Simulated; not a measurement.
Geometry relaxation, with input and output: CdTe (part 1 of 2)

CdTe (Cmcm, 4 atoms in the cell), computed with DFT PBE, scalar-relativistic, plane waves, PAW, PAW set soft_1, no spin polarisation.

The structure derives from a Materials Project entry.

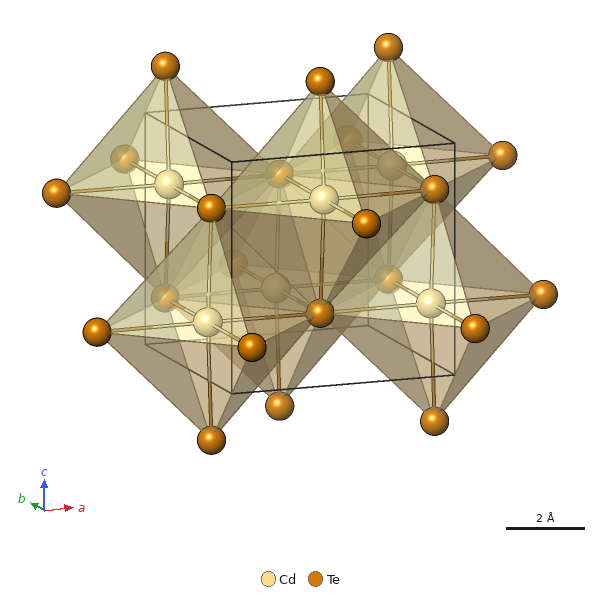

The starting structure (polyhedral view of the cell 2 times as large as that of the calculation, set on its symmetry axes, seen slightly off an axis; polyhedra are completed across the faces of the cell).

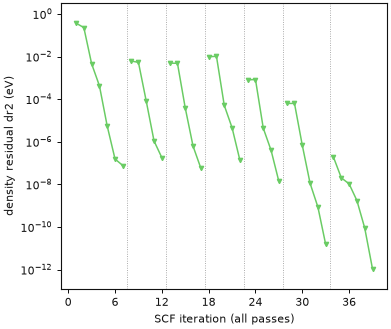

Convergence of the self-consistent field: density residual dr2 against the SCF iteration. The dotted lines part the SCF passes of the relaxation: geometry steps, rejected trials and re-solves on a re-selected basis. The 7 passes take 5 to 7 iterations each, 39 in all.

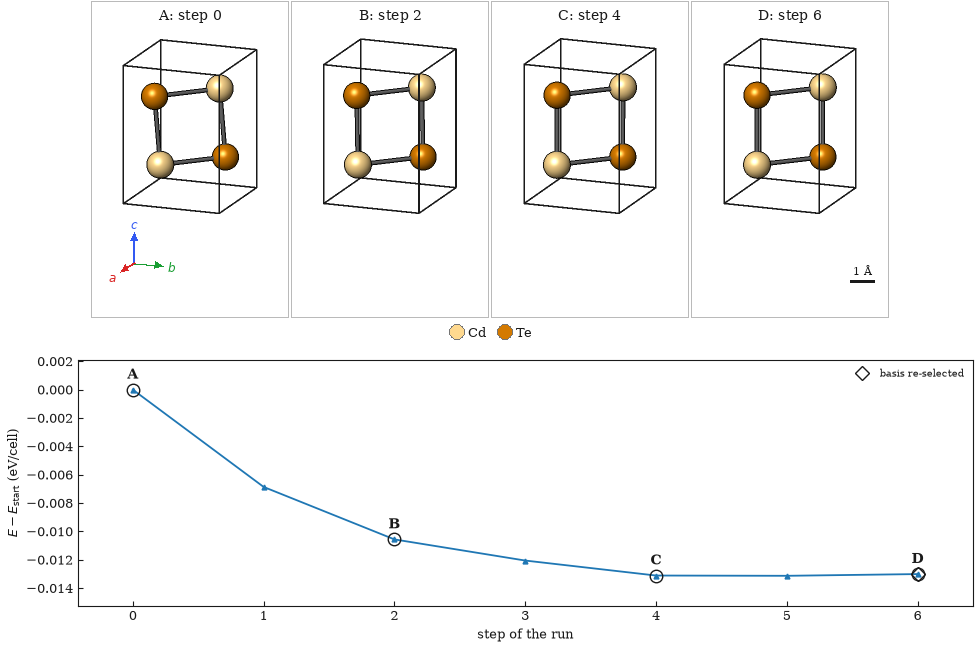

Frames of the relaxation (ball-and-stick view of the cell of the calculation, seen slightly off an axis) above the curves, on which the letters mark them (the first geometry is step 0 here and step 1 in the log).

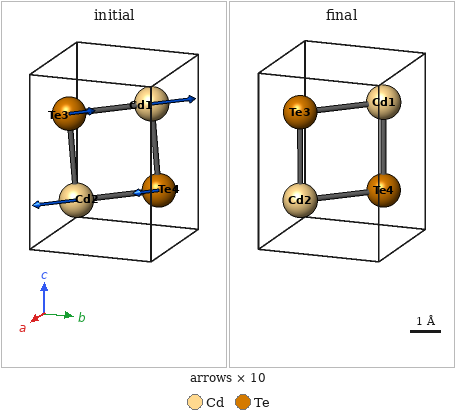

Before (left) and after (right) the relaxation, at one scale (ball-and-stick view of the cell of the calculation, seen slightly off an axis). The blue arrows give the displacements (without the part carried along by the change of the cell), magnified 10 times. The energy falls by 13.1 meV per cell of the calculation in 5 geometry steps. The largest force component goes from 0.037 to 0.00023 eV/Å. Pressure: −0.26 GPa at the start and 0.01 GPa at the end. The largest moves relative to the cell, 0.16 Å, are those of Cd1 and Cd2. Largest moves by element: Cd 0.16 Å, Te 0.10 Å. The volume changes by −0.6 %, with a = b 4.356 → 4.327 Å (−0.7 %), c 6.091 → 6.136 Å (+0.7 %), γ 90.5° → 90.0°. Among the contacts that change: Cd1–Te3 3.162 → 3.060 Å, Cd1–Te4 3.057 → 3.068 Å. Among the angles that change: Te4–Cd1–Te4 170.0° → 180.0°, Cd2–Te3–Cd2 170.0° → 180.0°, Te3–Cd1–Te4 85.0° → 90.0°. The space group (tolerance 0.01 Å) goes from Cmcm (No. 63) to I4/mmm (No. 139). A last SCF at the same geometry on a re-selected plane-wave basis shifts the energy by +0.1 meV per cell of the calculation. (Atoms are counted from 1 in the order of the input.)

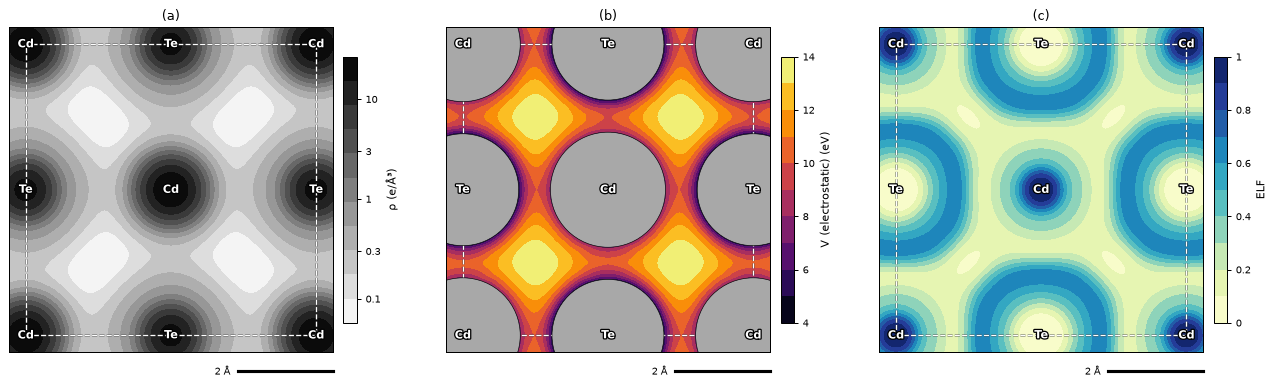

(a) valence pseudo-density; (b) electrostatic potential (local pseudopotential plus Hartree) felt by an electron; (c) ELF on the (010) plane of the conventional cell. Grey discs, where drawn, cover atomic cores. Atoms in the plane: Cd and Te. Cd–Te (3.06 Å): ρ at the midpoint is about 0.23 e/Å³; the ELF peaks at about 0.65 in the valence shell of Te, 1.3 Å from its nucleus, and drops to about 0.15 between the two atoms. Away from the nuclei the density in this plane falls to 0.06 e/Å³ at its lowest. The strong features right at Cd lie inside the PAW spheres (semicore, d or f shells) and say nothing about bonding. Outside the cores the potential energy rises away from the atoms and is highest about 2.1 Å from the nearest atoms; outside the discs it spans about 9 eV, and its zero is arbitrary. The fields are those of the smooth PAW valence density.

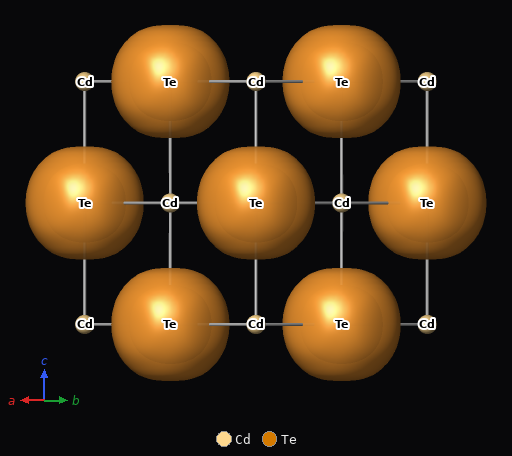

Isosurface of the ELF at 0.55 (orange), seen along [110]. Core shells and regions of very low density are left out. Sticks mark near contacts. The outline is the cell set on symmetry axes. Values along the shortest contacts: Cd–Te (3.06 Å): the ELF peaks at about 0.65 in the valence shell of Te, 1.3 Å from its nucleus, and drops to about 0.15 between the two atoms.

The input and output of the run follow.

**The input**
```yaml
crystal:
  lattice:
    - [3.065291, -3.094609, 0.0]
    - [3.065291, 3.094609, 0.0]
    - [0.0, 0.0, 6.090652]
  atoms:
    - { symbol: Cd, position: [0.27703, 0.72297, 0.75] }
    - { symbol: Cd, position: [0.72297, 0.27703, 0.25] }
    - { symbol: Te, position: [0.766137, 0.233863, 0.75] }
    - { symbol: Te, position: [0.233863, 0.766137, 0.25] }
basis:
  ecutwfc: 420
kpoints:
  mp_grid: { grid: [10, 10, 8] }
hamiltonian:
  xc: pbe
  pseudopotentials: { kind: paw, paw: { folder: soft_1 } }
scf:
  occupations: { method: gaussian, width: 0.1 }
output:
  forces: true
  stress: true
  eigenvalues: true
  write_density: true
  write_potential: true
  elf: true
  volumetric_format: npy
relax:
  adjacent_minimum: "off"
  f_tol: 0.005
  max_steps: 80
  cell: { stress_tol: 0.05 }
```

Launched with:
```bash
dft run input.yaml --threads 4 --pin off --max-ram 8192MiB --backend cpu --events-out ev --progress --plain --runs-dir out
```

**Output**
```
Engine: dft, x86_64-unknown-linux-gnu
Pseudopotentials: kind: paw
Pseudopotential: Cd, paw, valence charge 20, recommended cutoff 420 eV (normal), [file]
Pseudopotential: Te, paw, valence charge 16, recommended cutoff 420 eV (normal), [file]
Functional definition: PBE
  parameter kappa = 0.804
  parameter beta = 0.06672455060314922
  exchange = pbe_x(kappa = kappa, mu = beta*pi^2/3)
  correlation = pbe_c(beta = beta)
Crystal: 4 atoms, lattice volume = 115.550 Å³
Basis set: ecut = 420 eV, 2273 PW (Γ), exchange–correlation on 60×60×90 points (8 copies of the dense FFT grid, shifted against one another)
Bands: 44, of which v1, the nominal top of the filled ones, is band 36 counted from 1 (35 counted from 0)
Symmetry: 8 space group operations
Space group: Cmcm (ITA 63), of the structure as read, at distance tolerance 4.9e-5 Å
k-points: 155 of 800
Non-local potential: Cd, projectors of the file, l = 0: 3, l = 1: 2, l = 2: 2, l = 3: 1
Non-local potential: Te, projectors of the file, l = 0: 2, l = 1: 2, l = 2: 2, l = 3: 1
PAW form: soft (Blöchl's): semilocal exchange-correlation on the pseudo side does not see the compensation charge
PAW one-centre angular grid: Cd, 590 points (default); XC on 64 Gauss nodes
PAW one-centre angular grid: Te, 590 points (default); XC on 64 Gauss nodes
Initial density: superposition of atomic densities (chi_scale 0.1, normalization cell, long waves kept (reshape's long-wave potential 0.00 eV rms))
Initial wavefunctions: pseudopotential atomic-orbital guess
Functional: x = pbe(κ = 0.804, μ = 0.2195149727645171), c = pbe(β = 0.06672455060314922)
SCF iter   1: F=—  HF=-30470.362328 eV  |F-HF|=—  |Δ(HF+E_count)|=         —  Δρ=2.23e-2  dr2=3.69e-1  ethr=3.10e-3  ⟨swp⟩=8.8  Hψ=28997  notcnv=0  defer=63
preconditioner: auto → LDOS  [metal: Δε(μ)=0.005 eV  Ē_g=11.445 eV  σ=0.100 eV  W_gap=0.03  n_scr=36 (ndim 8)  ℏωp=20.7 eV  f_vac=0.015  D(μ)=2.26/eV (n_scr^D=14)  β→1.0]
SCF iter   2: F=—  HF=-30470.385515 eV  |F-HF|=—  |Δ(HF+E_count)|=   2.32e-2  Δρ=1.64e-2  dr2=2.28e-1  ethr=5.12e-4  ⟨swp⟩=3.0  Hψ=15156  notcnv=0  defer=401
SCF iter   3: F=—  HF=-30470.287840 eV  |F-HF|=—  |Δ(HF+E_count)|=   9.77e-2  Δρ=2.71e-3  dr2=4.54e-3  ethr=3.17e-4  ⟨swp⟩=2.0  Hψ=13497  notcnv=0  defer=401
SCF iter   4: F=—  HF=-30470.288911 eV  |F-HF|=—  |Δ(HF+E_count)|=   1.07e-3  Δρ=6.58e-4  dr2=4.22e-4  ethr=6.31e-6  ⟨swp⟩=2.0  Hψ=12998  notcnv=0  defer=401
SCF iter   5: F=—  HF=-30470.288722 eV  |F-HF|=—  |Δ(HF+E_count)|=   1.88e-4  Δρ=1.17e-4  dr2=5.37e-6  ethr=5.86e-7  ⟨swp⟩=2.0  Hψ=10793  notcnv=0  defer=401
SCF iter   6: F=—  HF=-30470.288702 eV  |F-HF|=—  |Δ(HF+E_count)|=   2.09e-5  Δρ=1.36e-5  dr2=1.54e-7  ethr=7.45e-9  ⟨swp⟩=2.0  Hψ=11724  notcnv=0  defer=401
SCF iter   7: F=-30470.288702 eV  HF=-30470.288702 eV  |F-HF|=6.28e-8  |Δ(HF+E_count)|=   2.18e-7  Δρ=6.96e-6  dr2=7.58e-8  ethr=1.39e-10  ⟨swp⟩=17.0  Hψ=53300  notcnv=0
SCF 1 converged in 7 iterations: F = -30470.288702 eV  dr2 = 7.58e-8
  greatest PAW one-centre occupation: 1.000 electrons in one spin orbital (limit 2), on the Cd atom at site 1 (counted from 0), in its partial waves of l = 0
relax step   1: F+E_penalty+E_count = -30470.28870166 eV  Δ(F+E_penalty+E_count) = +0.000e0 eV  max|allowed force component| = 3.728e-2 eV/Å  Δτ_max = 0.0000 Å  P = -0.256 GPa  Ω = 115.550 Å³  (7 SCF iters, dr2 threshold 1.00e-7 eV, accepted)
Crystal: 4 atoms, lattice volume = 114.894 Å³
Basis set: ecut = 420 eV, 2253 PW (Γ), exchange–correlation on 60×60×90 points (8 copies of the dense FFT grid, shifted against one another)
Initial density: handed on by an earlier stage of this run
Initial wavefunctions: those handed on with the density
iter 1 solved again at ethr=8.45e-6 eV; its pass at ethr=3.10e-3 eV (dr2=6.09e-3 eV) is discarded
SCF iter   1: F=—  HF=-30470.296074 eV  |F-HF|=—  |Δ(HF+E_count)|=         —  Δρ=3.17e-3  dr2=6.20e-3  ethr=8.45e-6  ⟨swp⟩=2.3  Hψ=34016  notcnv=0
preconditioner: auto → LDOS  [metal: Δε(μ)=0.005 eV  Ē_g=11.335 eV  σ=0.100 eV  W_gap=0.03  n_scr=36 (ndim 8)  ℏωp=20.8 eV  f_vac=0.026  D(μ)=2.09/eV (n_scr^D=14)  β→1.0]
SCF iter   2: F=—  HF=-30470.297228 eV  |F-HF|=—  |Δ(HF+E_count)|=   1.15e-3  Δρ=1.77e-3  dr2=5.31e-3  ethr=8.45e-6  ⟨swp⟩=2.1  Hψ=12162  notcnv=0
SCF iter   3: F=—  HF=-30470.295487 eV  |F-HF|=—  |Δ(HF+E_count)|=   1.74e-3  Δρ=3.33e-4  dr2=8.02e-5  ethr=7.37e-6  ⟨swp⟩=2.3  Hψ=10967  notcnv=0
SCF iter   4: F=—  HF=-30470.295560 eV  |F-HF|=—  |Δ(HF+E_count)|=   7.23e-5  Δρ=3.97e-5  dr2=1.08e-6  ethr=1.11e-7  ⟨swp⟩=2.1  Hψ=11468  notcnv=0
SCF iter   5: F=-30470.295561 eV  HF=-30470.295561 eV  |F-HF|=1.21e-7  |Δ(HF+E_count)|=   1.26e-6  Δρ=1.31e-5  dr2=1.78e-7  ethr=5.44e-10  ⟨swp⟩=12.6  Hψ=52932  notcnv=0
SCF 2 converged in 5 iterations: F = -30470.295561 eV  dr2 = 1.78e-7
relax step   2: F+E_penalty+E_count = -30470.29556081 eV  Δ(F+E_penalty+E_count) = -6.859e-3 eV  max|allowed force component| = 5.879e-2 eV/Å  Δτ_max = 0.0598 Å  P = +0.062 GPa  Ω = 114.894 Å³  energy of the carried Pulay correction = +1.210e-4 eV  (5 SCF iters, dr2 threshold 3.92e-7 eV, accepted)
Crystal: 4 atoms, lattice volume = 114.848 Å³
Basis set: ecut = 420 eV, 2261 PW (Γ), exchange–correlation on 60×60×90 points (8 copies of the dense FFT grid, shifted against one another)
iter 1 solved again at ethr=6.03e-6 eV; its pass at ethr=3.10e-3 eV (dr2=4.34e-3 eV) is discarded
SCF iter   1: F=—  HF=-30470.299913 eV  |F-HF|=—  |Δ(HF+E_count)|=         —  Δρ=2.80e-3  dr2=4.89e-3  ethr=6.03e-6  ⟨swp⟩=2.6  Hψ=35038  notcnv=0
preconditioner: auto → LDOS  [metal: Δε(μ)=0.005 eV  Ē_g=11.339 eV  σ=0.100 eV  W_gap=0.03  n_scr=36 (ndim 8)  ℏωp=20.8 eV  f_vac=0.026  D(μ)=2.04/eV (n_scr^D=14)  β→1.0]
SCF iter   2: F=—  HF=-30470.300859 eV  |F-HF|=—  |Δ(HF+E_count)|=   9.46e-4  Δρ=1.69e-3  dr2=4.80e-3  ethr=6.03e-6  ⟨swp⟩=2.1  Hψ=12245  notcnv=0
SCF iter   3: F=—  HF=-30470.299240 eV  |F-HF|=—  |Δ(HF+E_count)|=   1.62e-3  Δρ=2.81e-4  dr2=3.82e-5  ethr=6.03e-6  ⟨swp⟩=3.0  Hψ=12485  notcnv=0
SCF iter   4: F=—  HF=-30470.299261 eV  |F-HF|=—  |Δ(HF+E_count)|=   2.15e-5  Δρ=2.97e-5  dr2=6.17e-7  ethr=5.31e-8  ⟨swp⟩=2.0  Hψ=10211  notcnv=0
SCF iter   5: F=-30470.299262 eV  HF=-30470.299262 eV  |F-HF|=3.18e-8  |Δ(HF+E_count)|=   3.86e-7  Δρ=8.78e-6  dr2=5.68e-8  ethr=3.00e-10  ⟨swp⟩=12.3  Hψ=51470  notcnv=0
SCF 3 converged in 5 iterations: F = -30470.299262 eV  dr2 = 5.68e-8
relax step   3: F+E_penalty+E_count = -30470.29926165 eV  Δ(F+E_penalty+E_count) = -3.701e-3 eV  max|allowed force component| = 5.503e-2 eV/Å  Δτ_max = 0.0571 Å  P = +0.059 GPa  Ω = 114.848 Å³  energy of the carried Pulay correction = +1.294e-4 eV  (5 SCF iters, dr2 threshold 2.16e-7 eV, accepted)
Crystal: 4 atoms, lattice volume = 114.287 Å³
Basis set: ecut = 420 eV, 2241 PW (Γ), exchange–correlation on 60×60×90 points (8 copies of the dense FFT grid, shifted against one another)
iter 1 solved again at ethr=1.27e-5 eV; its pass at ethr=3.10e-3 eV (dr2=9.14e-3 eV) is discarded
SCF iter   1: F=—  HF=-30470.302828 eV  |F-HF|=—  |Δ(HF+E_count)|=         —  Δρ=3.70e-3  dr2=9.76e-3  ethr=1.27e-5  ⟨swp⟩=2.1  Hψ=34538  notcnv=0
preconditioner: auto → LDOS  [metal: Δε(μ)=0.003 eV  Ē_g=11.364 eV  σ=0.100 eV  W_gap=0.02  n_scr=36 (ndim 8)  ℏωp=20.8 eV  f_vac=0.025  D(μ)=1.98/eV (n_scr^D=6)  β→1.0]
SCF iter   2: F=—  HF=-30470.304288 eV  |F-HF|=—  |Δ(HF+E_count)|=   1.46e-3  Δρ=2.53e-3  dr2=1.02e-2  ethr=1.27e-5  ⟨swp⟩=2.2  Hψ=13227  notcnv=0
SCF iter   3: F=—  HF=-30470.300751 eV  |F-HF|=—  |Δ(HF+E_count)|=   3.54e-3  Δρ=3.71e-4  dr2=5.06e-5  ethr=1.27e-5  ⟨swp⟩=2.0  Hψ=9408  notcnv=0
SCF iter   4: F=—  HF=-30470.300754 eV  |F-HF|=—  |Δ(HF+E_count)|=   2.29e-6  Δρ=7.38e-5  dr2=4.53e-6  ethr=7.02e-8  ⟨swp⟩=2.0  Hψ=12117  notcnv=0
SCF iter   5: F=-30470.300753 eV  HF=-30470.300753 eV  |F-HF|=1.23e-7  |Δ(HF+E_count)|=   1.07e-6  Δρ=1.33e-5  dr2=1.37e-7  ethr=2.63e-10  ⟨swp⟩=10.8  Hψ=54596  notcnv=0
SCF 4 converged in 5 iterations: F = -30470.300753 eV  dr2 = 1.37e-7
relax step   4: F+E_penalty+E_count = -30470.30075271 eV  Δ(F+E_penalty+E_count) = -1.491e-3 eV  max|allowed force component| = 2.811e-2 eV/Å  Δτ_max = 0.0783 Å  P = +0.267 GPa  Ω = 114.287 Å³  energy of the carried Pulay correction = +2.339e-4 eV  (5 SCF iters, dr2 threshold 1.89e-7 eV, accepted)
```

The PBE cell relaxation behind this (4 atoms in its input) needed 2 min of wall time on 4 threads of Intel Xeon Platinum 8259CL (Skylake/Cascade Lake), with a peak memory of 0.92 GiB. The host was shared, so the time is rough. The program was a development build.
